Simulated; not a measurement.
## Single-point calculation of FeCo$_{3}$

- system: FeCo$_{3}$ (P4mm, 4 atoms in the cell)
- method: DFT PBE, scalar-relativistic, plane waves, PAW, spin-polarised

The structure derives from a Materials Project entry. Figures and captions count atoms from 1; the log counts them from 0 in places.

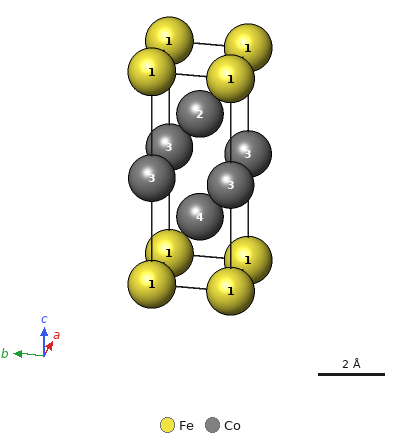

Fig. 1: The input geometry (spheres-only view of the cell of the calculation, seen at an oblique angle; atoms are numbered from 1 in the order of the input).

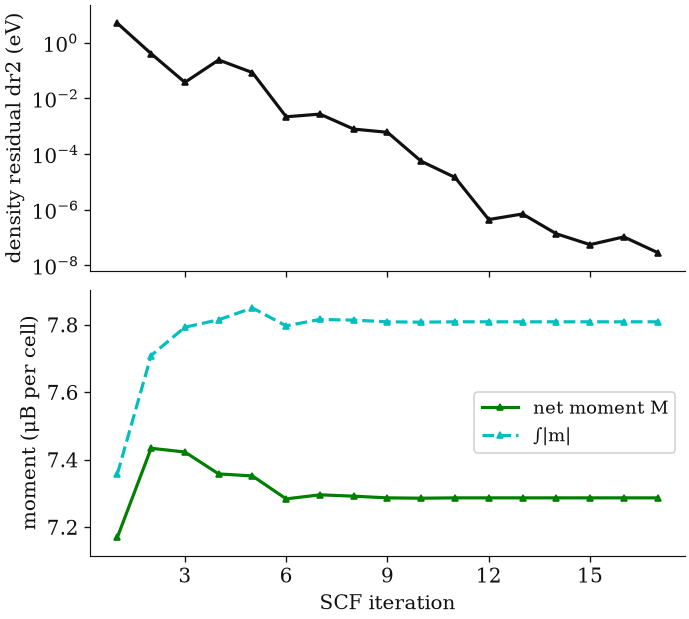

Fig. 2: Convergence of the self-consistent field: density residual dr2 and magnetic moment against the SCF iteration. The residual comes down, with one marked jump up, by a factor of about 6, at step 4. The net moment goes from 7.2 to 7.3 μB per cell.

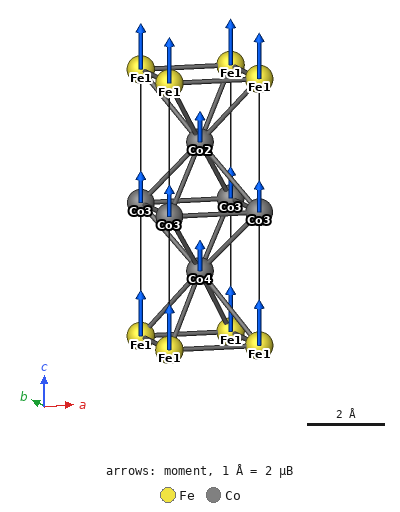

Fig. 3: Magnetic moments of the sites as blue arrows (ball-and-stick view of the cell of the calculation, seen slightly off an axis; atoms are numbered from 1 in the order of the input); small moments hardly show. The run is collinear, so the axis drawn is arbitrary. Site moments: Fe1 (2.46 μB); Co3 (1.72 μB); Co4 (1.67 μB); Co2 (1.66 μB). They are counted near the atoms and needn't add up to the moment of the cell.

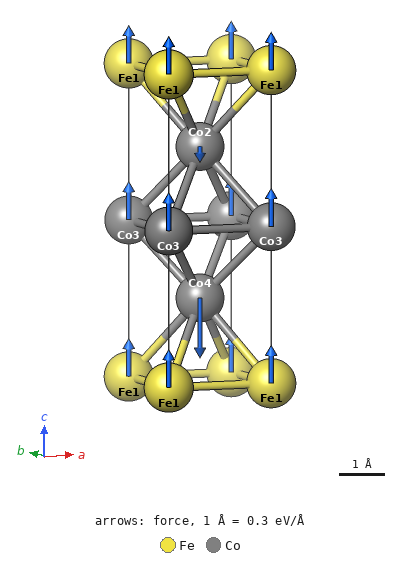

Fig. 4: Forces on the atoms as blue arrows (ball-and-stick view of the cell of the calculation, seen slightly off an axis; atoms are numbered from 1 in the order of the input). The largest act on Co4 (0.41 eV/Å); Co3 (0.26 eV/Å); Fe1 (0.26 eV/Å). The geometry is not a stationary point of this energy.

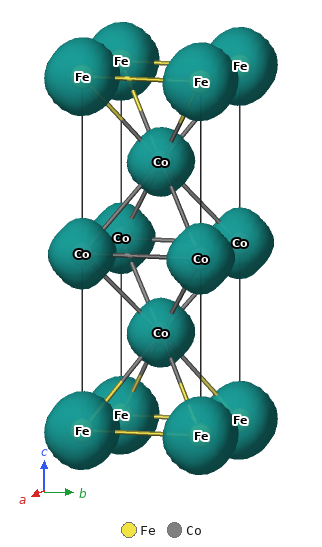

Fig. 5: Isosurface of the magnetisation density (up minus down) at +0.3 e/Å³ (teal), seen slightly off an axis. Sticks mark near contacts. The outline is the cell set on symmetry axes. The cell of the calculation (4 atoms) carries 7.3 μB net. Core electrons are frozen (PAW), so the fields are smoothed inside the atomic spheres.

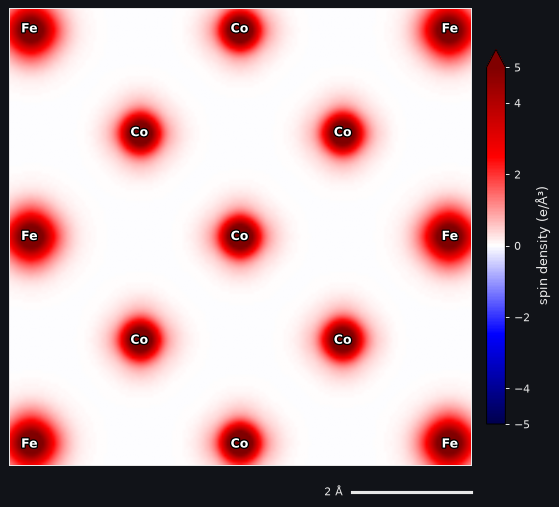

Fig. 6: Spin density on the (110) plane of the conventional cell. The plane passes through Fe and Co nuclei. The cell of the calculation (4 atoms) carries 7.3 μB net.

The input and output of the run follow.

## The input
```yaml
crystal:
  lattice:
    - [2.46601, 0.0, 0.0]
    - [0.0, 2.46601, 0.0]
    - [0.0, 0.0, 7.063459]
  atoms:
    - { symbol: Fe, position: [0.0, 0.0, 0.0], spin: 2.42 }
    - { symbol: Co, position: [0.5, 0.5, 0.745404], spin: 1.66 }
    - { symbol: Co, position: [0.0, 0.0, 0.5], spin: 1.73 }
    - { symbol: Co, position: [0.5, 0.5, 0.2616746848], spin: 1.66 }
magnetization:
  spin_polarized: true
basis:
  ecutwfc: 500
  fft_grid_basis: typed
kpoints:
  mp_grid: { grid: [14, 14, 6] }
hamiltonian:
  xc: pbe
  pseudopotentials: { kind: paw }
scf:
  occupations: { method: gaussian, width: 0.05 }
output:
  forces: true
  stress: true
  eigenvalues: true
  bader: true
  write_density: true
  volumetric_format: npy
  populations: true
```

Command:
```bash
dft run input.yaml --threads 2 --pin off --max-ram 4096MiB --backend cpu --events-out ev --progress --plain --runs-dir out
```

## What the program printed
```
Engine: dft, x86_64-unknown-linux-gnu
Pseudopotentials: kind: paw
Pseudopotential: Fe, paw, valence charge 16, recommended cutoff 420 eV (normal), Fe.paw
Pseudopotential: Co, paw, valence charge 17, recommended cutoff 420 eV (normal), Co.paw
Functional definition: PBE
  parameter kappa = 0.804
  parameter beta = 0.06672455060314922
  exchange = pbe_x(kappa = kappa, mu = beta*pi^2/3)
  correlation = pbe_c(beta = beta)
Crystal: 4 atoms, lattice volume = 42.954 Å³
Basis set: ecut = 500 eV, 1125 PW (Γ), exchange–correlation on 36×36×108 points (8 copies of the dense FFT grid, shifted against one another)
Bands: 45, of which v1, the nominal top of the filled ones, is band 34 counted from 1 (33 counted from 0)
Symmetry: 8 space group operations
Space group: P4mm (ITA 99), of the structure as read, at distance tolerance 3.5e-5 Å
Magnetic group: BNS 99.163 (UNI 823), of the structure as read, at distance tolerance 3.5e-5 Å
k-points: 144 of 1176 (time reversal used)
Non-local potential: Fe, projectors of the file, l = 0: 3, l = 1: 2, l = 2: 3, l = 3: 1
Non-local potential: Co, projectors of the file, l = 0: 3, l = 1: 2, l = 2: 3, l = 3: 1
PAW form: soft (Blöchl's): semilocal exchange-correlation on the pseudo side does not see the compensation charge
PAW one-centre angular grid: Fe, 590 points (default); XC on 64 Gauss nodes
PAW one-centre angular grid: Co, 590 points (default); XC on 64 Gauss nodes
Initial density: superposition of atomic densities (chi_scale 0.1, normalization cell)
Starting moments: Σ|m| = 7.47 μB on 4 of 4 sites
Initial wavefunctions: pseudopotential atomic-orbital guess
Functional: x = pbe(κ = 0.804, μ = 0.2195149727645171), c = pbe(β = 0.06672455060314922)
SCF iter   1: F=—  HF=-19857.692426 eV  |F-HF|=—  |Δ(HF+E_count)|=         —  Δρ=1.05e-1 (↑4.05e-2 ↓1.05e-1)  dr2=4.98e0  dr2_m=5.70e-1  M=7.170 μB ∫|m|=7.358 μB  β_m=0.30  ethr=3.10e-3  ⟨swp⟩=5.8  Hψ=42981  notcnv=0  defer=3
Mixer restart at iter 1: flushing history
preconditioner: auto → Kerker (q_TF=auto, 2.938 Å⁻¹)  [metal: Δε(μ)=0.002 eV  Ē_g=8.335 eV  σ=0.050 eV  W_gap=0.03  n_scr=18 (ndim 8)  ℏωp=33.5 eV  f_vac=0.000  D(μ)=4.25/eV (n_scr^D=56)]
spin=Collinear: Kerker preconditioning applied to the charge; magnetization (m = ρ↑ − ρ↓) channel mixes plain (no charge-response kernel on spin).
SCF iter   2: F=—  HF=-19856.119015 eV  |F-HF|=—  |Δ(HF+E_count)|=    1.57e0  Δρ=5.42e-2 (↑2.44e-2 ↓5.42e-2)  dr2=4.03e-1  dr2_m=5.70e-1  M=7.434 μB ∫|m|=7.709 μB  β_m=0.39  ethr=3.10e-3  ⟨swp⟩=2.4  Hψ=21718  notcnv=0  defer=1055
SCF iter   3: F=—  HF=-19857.459340 eV  |F-HF|=—  |Δ(HF+E_count)|=    1.34e0  Δρ=2.74e-2 (↑2.74e-2 ↓2.02e-2)  dr2=3.75e-2  dr2_m=2.04e-1  M=7.423 μB ∫|m|=7.793 μB  β_m=0.60  ethr=6.02e-4  ⟨swp⟩=2.2  Hψ=17307  notcnv=0  defer=1057
SCF iter   4: F=—  HF=-19858.599421 eV  |F-HF|=—  |Δ(HF+E_count)|=    1.14e0  Δρ=2.20e-2 (↑2.20e-2 ↓1.23e-2)  dr2=2.39e-1  dr2_m=3.83e-2  M=7.358 μB ∫|m|=7.815 μB  β_m=0.80  ethr=5.60e-5  ⟨swp⟩=2.5  Hψ=26378  notcnv=0  defer=1057
SCF iter   5: F=—  HF=-19858.813438 eV  |F-HF|=—  |Δ(HF+E_count)|=   2.14e-1  Δρ=1.58e-2 (↑1.58e-2 ↓3.09e-3)  dr2=8.41e-2  dr2_m=2.00e-2  M=7.352 μB ∫|m|=7.850 μB  β_m=0.65  ethr=5.60e-5  ⟨swp⟩=3.0  Hψ=27366  notcnv=0  defer=1055
SCF iter   6: F=—  HF=-19858.809677 eV  |F-HF|=—  |Δ(HF+E_count)|=   3.76e-3  Δρ=2.71e-3 (↑1.83e-3 ↓2.71e-3)  dr2=2.17e-3  dr2_m=1.24e-3  M=7.284 μB ∫|m|=7.797 μB  β_m=0.82  ethr=5.60e-5  ⟨swp⟩=2.8  Hψ=26747  notcnv=0  defer=1073
SCF iter   7: F=—  HF=-19858.811859 eV  |F-HF|=—  |Δ(HF+E_count)|=   2.18e-3  Δρ=1.75e-3 (↑1.11e-3 ↓1.75e-3)  dr2=2.71e-3  dr2_m=2.54e-4  M=7.296 μB ∫|m|=7.816 μB  β_m=0.91  ethr=3.24e-6  ⟨swp⟩=2.0  Hψ=24730  notcnv=0  defer=1073
SCF iter   8: F=—  HF=-19858.811854 eV  |F-HF|=—  |Δ(HF+E_count)|=   5.46e-6  Δρ=8.75e-4 (↑8.75e-4 ↓7.46e-4)  dr2=7.84e-4  dr2_m=1.95e-5  M=7.292 μB ∫|m|=7.814 μB  β_m=0.89  ethr=3.24e-6  ⟨swp⟩=2.0  Hψ=17883  notcnv=0  defer=1073
SCF iter   9: F=—  HF=-19858.811791 eV  |F-HF|=—  |Δ(HF+E_count)|=   6.27e-5  Δρ=8.89e-4 (↑6.38e-4 ↓8.89e-4)  dr2=6.01e-4  dr2_m=9.37e-6  M=7.287 μB ∫|m|=7.809 μB  β_m=0.71  ethr=1.17e-6  ⟨swp⟩=2.3  Hψ=21856  notcnv=0  defer=1073
SCF iter  10: F=—  HF=-19858.811743 eV  |F-HF|=—  |Δ(HF+E_count)|=   4.80e-5  Δρ=2.28e-4 (↑1.96e-4 ↓2.28e-4)  dr2=5.47e-5  dr2_m=1.12e-6  M=7.286 μB ∫|m|=7.808 μB  β_m=0.85  ethr=8.96e-7  ⟨swp⟩=2.1  Hψ=16883  notcnv=0  defer=1073
SCF iter  11: F=—  HF=-19858.811748 eV  |F-HF|=—  |Δ(HF+E_count)|=   5.15e-6  Δρ=1.08e-4 (↑8.49e-5 ↓1.08e-4)  dr2=1.44e-5  dr2_m=8.57e-8  M=7.287 μB ∫|m|=7.809 μB  β_m=0.75  ethr=8.16e-8  ⟨swp⟩=2.0  Hψ=16011  notcnv=0  defer=1073
SCF iter  12: F=—  HF=-19858.811747 eV  |F-HF|=—  |Δ(HF+E_count)|=   1.56e-6  Δρ=2.54e-5 (↑2.10e-5 ↓2.54e-5)  dr2=4.41e-7  dr2_m=5.60e-8  M=7.287 μB ∫|m|=7.809 μB  β_m=0.81  ethr=2.15e-8  ⟨swp⟩=2.0  Hψ=16890  notcnv=0  defer=1073
SCF iter  13: F=—  HF=-19858.811747 eV  |F-HF|=—  |Δ(HF+E_count)|=   1.92e-7  Δρ=2.92e-5 (↑2.30e-5 ↓2.92e-5)  dr2=7.00e-7  dr2_m=1.83e-8  M=7.287 μB ∫|m|=7.809 μB  β_m=0.81  ethr=6.59e-10  ⟨swp⟩=2.0  Hψ=22347  notcnv=0  defer=1073
SCF iter  14: F=—  HF=-19858.811747 eV  |F-HF|=—  |Δ(HF+E_count)|=   5.09e-8  Δρ=1.53e-5 (↑8.22e-6 ↓1.53e-5)  dr2=1.36e-7  dr2_m=1.65e-8  M=7.287 μB ∫|m|=7.809 μB  β_m=0.91  ethr=6.59e-10  ⟨swp⟩=2.0  Hψ=21735  notcnv=0  defer=1073
SCF iter  15: F=—  HF=-19858.811747 eV  |F-HF|=—  |Δ(HF+E_count)|=   1.15e-8  Δρ=6.59e-6 (↑6.39e-6 ↓6.59e-6)  dr2=5.53e-8  dr2_m=5.60e-10  M=7.287 μB ∫|m|=7.809 μB  β_m=0.83  ethr=2.02e-10  ⟨swp⟩=1.0  Hψ=12967  notcnv=0  defer=1073
SCF iter  16: F=—  HF=-19858.811747 eV  |F-HF|=—  |Δ(HF+E_count)|=   3.94e-9  Δρ=1.40e-5 (↑2.80e-6 ↓1.40e-5)  dr2=1.05e-7  dr2_m=1.26e-8  M=7.287 μB ∫|m|=7.809 μB  β_m=0.92  ethr=8.25e-11  ⟨swp⟩=2.0  Hψ=16771  notcnv=0  defer=1073
SCF iter  17: F=-19858.811747 eV  HF=-19858.811747 eV  |F-HF|=2.67e-8  |Δ(HF+E_count)|=   2.93e-9  Δρ=6.32e-6 (↑1.50e-6 ↓6.32e-6)  dr2=2.87e-8  dr2_m=2.35e-9  M=7.287 μB ∫|m|=7.809 μB  ethr=8.25e-11  ⟨swp⟩=7.0  Hψ=47085  notcnv=0
SCF 1 converged in 17 iterations: F = -19858.811747 eV  dr2 = 2.87e-8
  greatest PAW one-centre occupation: 1.002 electrons in one spin orbital (limit 2), on the Fe atom at site 0 (counted from 0), in its partial waves of l = 1
SCF converged after 17 iterations
Magnetization: 7.2866 μB (37.1433 up, 29.8567 down)
Absolute magnetization: 7.8107 μB (∫|ρ↑−ρ↓|, with the PAW one-centre terms)
Spin contamination: 0.1133 ħ² per cell (⟨S²⟩ above its minimum at these occupations)
Per-site moments (μB) at R_I (Å): [(2.462972311036959, 1.0172291249999998), (1.663036015097833, 1.014220151917746), (1.7157742537580514, 0.9997864793537217), (1.6701907438178487, 0.9997864793537217)]
Free energy (F): -19858.811747 eV
Harris-Foulkes:  -19858.811747 eV  (|F-HF|=2.67e-8)
Internal energy: -19858.806055 eV  (E = F + TS)
E sigma→0 (E₀):  -19858.808901 eV
Entropy (-TS):   -0.005692 eV (-1.423 meV/atom)
Fermi energy:    19.242976 eV
--- Per-component energies (eV) ---
  E_band       = -911.309378
  E_kinetic    = 1714.476459
  E_local      = -10520.245001  (includes V_loc(G=0)·N_el)
  E_nonlocal   = 1582.434886
  E_hartree    = 4424.157283
  E_xc         = -596.037581
  E_vxc        = -768.906590  (∫ρ·V_xc dr)
  E_paw        = -5913.337632  (= ΣΔE_a)
  E_vpaw       = -1767.385653  (= ΣTr[D̂ρ^β])
  E_aug_tail   = 0.000366  (compensation charges beyond the density's cutoff)
  E_ewald      = -10550.254836
  E_smearing   = -0.005692  (= −TS)
  E_closure    = 0.000000  (closes the sum)
  Σ components = -19858.811747   (vs F -19858.811747, Δ=0.00e0)
--- Forces (eV/Å), atoms counted from 1 ---
  atom   1  Fe     0.00000000     0.00000000     0.26120472
  atom   2  Co    -0.00000000     0.00000000    -0.11337402
  atom   3  Co    -0.00000000     0.00000000     0.26398688
  atom   4  Co     0.00000000     0.00000000    -0.41181432
  max |Σ_I F_I| component: 3.26e-6 eV/Å
--- Stress (GPa, compression-positive) ---
        7.847085       0.000000      -0.000000
        0.000000       7.847085       0.000000
        0.000000       0.000000       8.039270
  P = ⅓ Tr σ = 7.9111 GPa (79.111 kbar)
--- Band table (eV; the first three rows and the last of 288) ---
  k-point 0 ↑: bands = ["-76.9599", "-76.8219", "-76.8054", "-69.0222", "-40.3006", "-40.1192", "-40.1192", "-40.0551", "-39.9895", "-39.9895", "-39.9895", "-39.9641", "-39.9641", "-35.1062", "-34.8935", "-34.8935", "10.0892", "12.8863", "12.9394", "13.8149", "14.5029", "15.4377", "15.5558", "16.5423", "16.5736", "16.5736", "16.8916", "17.0624", "17.5509", "17.5509", "17.6215", "17.6340", "17.6692", "17.6692", "18.0424", "18.1855", "18.5506", "18.9358", "18.9358", "21.5819", "28.8242", "34.3275", "34.3275", "38.6466", "38.7505"]
  k-point 1 ↑: bands = ["-76.9599", "-76.8219", "-76.8054", "-69.0222", "-40.3006", "-40.1192", "-40.1192", "-40.0555", "-39.9895", "-39.9895", "-39.9892", "-39.9640", "-39.9640", "-35.1062", "-34.8935", "-34.8935", "10.1796", "12.2055", "13.4888", "13.8386", "14.5297", "15.2434", "15.7610", "16.5047", "16.5995", "16.5995", "16.9729", "17.2546", "17.3313", "17.3313", "17.5870", "17.6412", "17.9138", "17.9138", "18.0011", "18.2301", "18.5400", "18.8826", "18.8826", "21.1313", "29.4075", "34.4708", "34.4708", "36.8440", "37.5988"]
  k-point 2 ↑: bands = ["-76.9599", "-76.8219", "-76.8054", "-69.0222", "-40.3004", "-40.1191", "-40.1191", "-40.0563", "-39.9897", "-39.9897", "-39.9886", "-39.9639", "-39.9639", "-35.1062", "-34.8935", "-34.8935", "10.4431", "11.5229", "13.7762", "13.9148", "14.6017", "15.0360", "16.0056", "16.3952", "16.6696", "16.6696", "17.1101", "17.1101", "17.1388", "17.4783", "17.6579", "17.8933", "17.9425", "18.2106", "18.2106", "18.2987", "18.5134", "18.7323", "18.7323", "20.1017", "30.8403", "34.7811", "34.8870", "34.8870", "36.5201"]
  k-point 143 ↓: bands = ["-74.8130", "-74.7396", "-74.7317", "-66.0634", "-38.2923", "-38.2923", "-38.1618", "-38.1618", "-38.1348", "-38.1022", "-38.1022", "-38.0426", "-38.0380", "-32.3581", "-32.3581", "-32.1628", "15.3312", "15.4409", "15.6542", "15.9483", "15.9842", "15.9842", "16.3839", "16.3839", "18.8759", "18.8759", "19.0400", "19.0400", "20.0740", "20.1103", "20.2443", "20.6258", "20.6676", "20.6841", "20.9600", "21.8018", "24.3969", "24.3969", "24.6205", "24.6205", "30.0806", "30.1108", "30.4461", "30.5685", "31.6164"]
--- Löwdin populations: 4 sites ---
  site symbol       q [e]    m [muB]
     0     Fe     15.7878     2.5193
     1     Co     16.7699     1.6538
     2     Co     16.7787     1.7010
     3     Co     16.7703     1.6598
  spilling = 0.013334 (of n_electrons = 67.000000)
--- Bader charges: 4 sites ---
  site symbol  charge [e]  shift [e]    m [muB]
     0     Fe      0.1432     0.0004     2.4469
     1     Co     -0.0714     0.0002     1.5912
     2     Co     -0.0037     0.0000     1.6515
     3     Co     -0.0680     0.0002     1.5970
  estimated error of the sums over rays = 3.5e-4 e
```

## Results in brief

| quantity | value |
| --- | --- |
| outcome | converged |
| space group (tolerance 0.01 Å) | P4mm (99) |
| electrons treated | 67 |
| free energy | −19858.8117 eV |
| Fermi energy | 19.243 eV |
| gap on the k-point mesh | none (metallic) |
| net moment of the cell | 7.29 μB |
| integrated absolute moment | 7.81 μB |
| pressure | 7.91 GPa |
| largest force (length of the vector) | 0.412 eV/Å |
| hardware | 2 threads of Intel Xeon (Sapphire Rapids), 32 GiB of memory available, shared host |
| wall time | 56 s (CPU time 1.8 min) |
| peak memory | 0.84 GiB |

## Notes

The cell is under a pressure of 7.9 GPa at this level, so it is not at its equilibrium volume.
